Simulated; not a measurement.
HF: geometry relaxation

- system: HF
- method: RKS PBE0-D4/def2-TZVP

Figures and captions count atoms from 1; the log counts them from 0 in places.

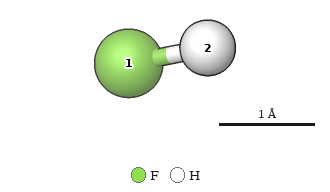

**Figure 1.** The input geometry (ball-and-stick view, seen at a tilt; atoms are numbered from 1 in the order of the input).

**Input**
```yaml
crystal:
  periodic: [false, false, false]
  atoms:
    - {symbol: F, position_ang: [1.018162, -2.555647, -0.327690]}
    - {symbol: H, position_ang: [0.772124, -1.633252, -0.113145]}
basis:
  gaussian: {orbitals: def2-TZVP}
hamiltonian: {xc: pbe0, dispersion: d4}
relax: {f_tol: 0.005, max_steps: 200}
```

Launched with:
```bash
dft run in.yaml --threads 4 --pin off --events-out ev --progress --plain --max-ram 9574MiB
```

**Output**
```
Functional definition: PBE0
  name "PBE0"
  cite "Adamo & Barone, J. Chem. Phys. 110, 6158 (1999) doi:10.1063/1.478522"
  cite "Perdew, Burke & Ernzerhof, Phys. Rev. Lett. 77, 3865 (1996) doi:10.1103/PhysRevLett.77.3865"
  parent pbe
  parameter a = 0.25
  parameter kappa = 0.804
  parameter beta = 0.06672455060314922
  exchange = (1 - a)*pbe_x(kappa = kappa, mu = beta*pi^2/3) + a*exact_x
  correlation = pbe_c(beta = beta)
200 factors; their error is unknown
mean field evaluation 1: about -2730.3097 eV, gradient 3.1e1 eV
mean field evaluation 2: about -2728.7886 eV, gradient 4.7e1 eV
mean field evaluation 4: about -2731.6989 eV, gradient 1.6e-1 eV
mean field evaluation 8: about -2731.7115 eV, gradient 1.5e-3 eV
mean field -2731.71146061 eV, -100.3885445569 hartree, gradient 7.0e-6 eV, S^2 0.000000; 0 other end points of the search recorded, 0 dependent functions left out
the calculation of the forces begins
reference -2731.71146978 eV, -100.3885448938 hartree; 5, 5 occupied and 32, 32 virtual orbitals, 200 factors
relax step   1: F+E_penalty+E_count = -2731.71299302 eV  Δ(F+E_penalty+E_count) = +0.000e0 eV  max|allowed force component| = 2.717e0 eV/Å  Δτ_max = 0.0000 Å  (21 SCF iters, accepted)
these checks for a lower state are left out or cut short: starts, cluster_reference, orbital_swaps, neighbouring_geometries, increment
200 factors; their error is unknown
mean field evaluation 16: about -2731.7960 eV, gradient 1.8e-1 eV
mean field -2731.79605018 eV, -100.3916531662 hartree, gradient 2.5e-5 eV, S^2 0.000000; 0 other end points of the search recorded, 0 dependent functions left out
the calculation of the forces begins
reference -2731.79605882 eV, -100.3916534837 hartree; 5, 5 occupied and 32, 32 virtual orbitals, 200 factors
relax step   2: F+E_penalty+E_count = -2731.79756801 eV  Δ(F+E_penalty+E_count) = -8.457e-2 eV  max|allowed force component| = 7.549e-1 eV/Å  Δτ_max = 0.0223 Å  (24 SCF iters, accepted)
these checks for a lower state are left out or cut short: starts, cluster_reference, orbital_swaps, neighbouring_geometries, increment
200 factors; their error is unknown
mean field -2731.80154271 eV, -100.3918550132 hartree, gradient 2.5e-5 eV, S^2 0.000000; 0 other end points of the search recorded, 0 dependent functions left out
the calculation of the forces begins
reference -2731.80155112 eV, -100.3918553220 hartree; 5, 5 occupied and 32, 32 virtual orbitals, 200 factors
relax step   3: F+E_penalty+E_count = -2731.80305526 eV  Δ(F+E_penalty+E_count) = -5.487e-3 eV  max|allowed force component| = 1.313e-1 eV/Å  Δτ_max = 0.0081 Å  (25 SCF iters, accepted)
these checks for a lower state are left out or cut short: starts, cluster_reference, orbital_swaps, neighbouring_geometries, increment
200 factors; their error is unknown
mean field evaluation 32: about -2731.8016 eV, gradient 1.9e-1 eV
mean field -2731.80158426 eV, -100.3918565399 hartree, gradient 2.5e-5 eV, S^2 0.000000; 0 other end points of the search recorded, 0 dependent functions left out
the calculation of the forces begins
reference -2731.80159273 eV, -100.3918568511 hartree; 5, 5 occupied and 32, 32 virtual orbitals, 200 factors
relax step   4: F+E_penalty+E_count = -2731.80309819 eV  Δ(F+E_penalty+E_count) = -4.293e-5 eV  max|allowed force component| = 1.109e-1 eV/Å  Δτ_max = 0.0021 Å  (25 SCF iters, accepted)
these checks for a lower state are left out or cut short: starts, cluster_reference, orbital_swaps, neighbouring_geometries, increment
200 factors; their error is unknown
mean field -2731.80169996 eV, -100.3918607920 hartree, gradient 2.5e-5 eV, S^2 0.000000; 0 other end points of the search recorded, 0 dependent functions left out
the calculation of the forces begins
reference -2731.80170840 eV, -100.3918611021 hartree; 5, 5 occupied and 32, 32 virtual orbitals, 200 factors
relax step   5: F+E_penalty+E_count = -2731.80321326 eV  Δ(F+E_penalty+E_count) = -1.151e-4 eV  max|allowed force component| = 3.421e-4 eV/Å  Δτ_max = 0.0010 Å  (25 SCF iters, accepted)
200 factors; their error is unknown
mean field evaluation 64: about -2731.8017 eV, gradient 6.9e-6 eV
```

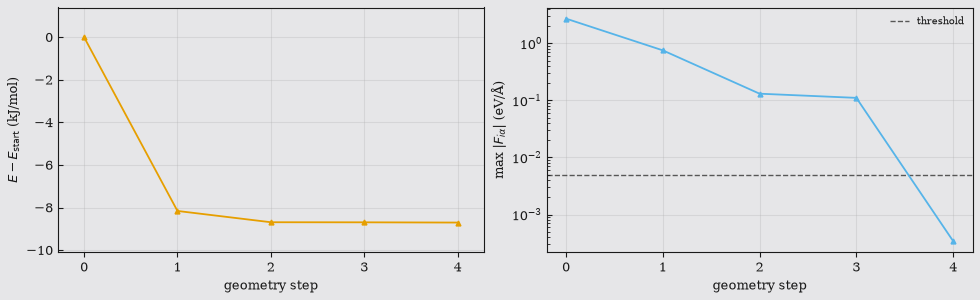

**Figure 2.** Progress of the relaxation, step by step (the first geometry is step 0 here and step 1 in the log).

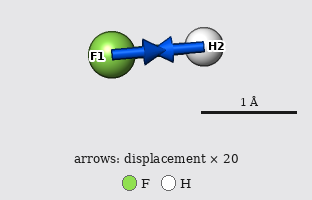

**Figure 3.** The starting structure with the displacements as blue arrows, magnified 20 times (ball-and-stick view, seen at a tilt). The two geometries are laid on each other by the best rigid fit. Over 4 geometry steps the energy falls by 8.70 kJ/mol. Largest force component: 2.7 eV/Å at the start, 0.00034 eV/Å at the end. The largest moves after the best rigid fit, 0.029 Å, are those of F1 and H2. Largest moves by element: H 0.029 Å, F 0.029 Å. Among the contacts that change: F1–H2 0.978 → 0.920 Å. (Atoms are counted from 1 in the order of the input.)

```
mean field -2731.80169996 eV, -100.3918607920 hartree, gradient 2.5e-5 eV, S^2 0.000000; 1 other end points of the search recorded, 0 dependent functions left out
the calculation of the forces begins
reference -2731.80170840 eV, -100.3918611021 hartree; 5, 5 occupied and 32, 32 virtual orbitals, 200 factors
Total energy: -2731.80322170 eV, -100.3919167147 hartree
Atom 0 at     1.010820    -2.528121    -0.321288 Å, force    -0.000091     0.000342     0.000080 eV/Å
Atom 1 at     0.779466    -1.660778    -0.119547 Å, force     0.000091    -0.000342    -0.000080 eV/Å
Dipole moment:    -0.100790     0.377861     0.087889 e Å
```

**Trajectory as extended XYZ (Å, eV, eV/Å), 5 frames, from step=1 to step=5**
```
2
Properties=species:S:1:pos:R:3:forces:R:3 step=1 energy=-2731.71299
F     1.0182   -2.5556   -0.3277   -0.7248   2.7171   0.6320
H     0.7721   -1.6333   -0.1131    0.7248  -2.7171  -0.6320
2
Properties=species:S:1:pos:R:3:forces:R:3 step=2 energy=-2731.79757
F     1.0126   -2.5347   -0.3228   -0.2014   0.7549   0.1756
H     0.7777   -1.6542   -0.1180    0.2014  -0.7549  -0.1756
2
Properties=species:S:1:pos:R:3:forces:R:3 step=3 energy=-2731.80305
F     1.0105   -2.5270   -0.3210    0.0350  -0.1313  -0.0305
H     0.7798   -1.6619   -0.1198   -0.0350   0.1313   0.0305
2
Properties=species:S:1:pos:R:3:forces:R:3 step=4 energy=-2731.80310
F     1.0111   -2.5290   -0.3215   -0.0296   0.1109   0.0258
H     0.7792   -1.6599   -0.1193    0.0296  -0.1109  -0.0258
2
Properties=species:S:1:pos:R:3:forces:R:3 step=5 energy=-2731.80321
F     1.0108   -2.5281   -0.3213   -0.0001   0.0003   0.0001
H     0.7795   -1.6608   -0.1195    0.0001  -0.0003  -0.0001
```

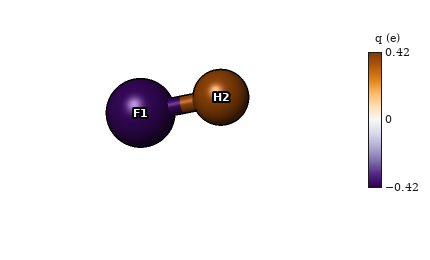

**Figure 4.** Mulliken charges, as the colour of each atom (ball-and-stick view, seen at a tilt; atoms are numbered from 1 in the order of the input). By element: F −0.40 and H +0.40 e.

**Key numbers**

| quantity | value |
| --- | --- |
| outcome | converged |
| total energy | −2731.8032 eV |
| mean-field energy | −2731.8017 eV |
| dispersion energy | −0.0015 eV |
| SCF solution under orbital rotations | stable |
| largest force (length of the vector) at the end | under 0.001 eV/Å |
| dipole moment | 1.93 D |
| hardware | 4 threads of Arm Neoverse V2, 23 GiB of memory available, shared host |
| peak memory | 0.47 GiB |

Time and hardware: the PBE0-D4/def2-TZVP relaxation behind this (2 atoms in its input) needed 0.5 s on 4 threads of Arm Neoverse V2. The machine was shared, so the time is rough. The program was a development build.
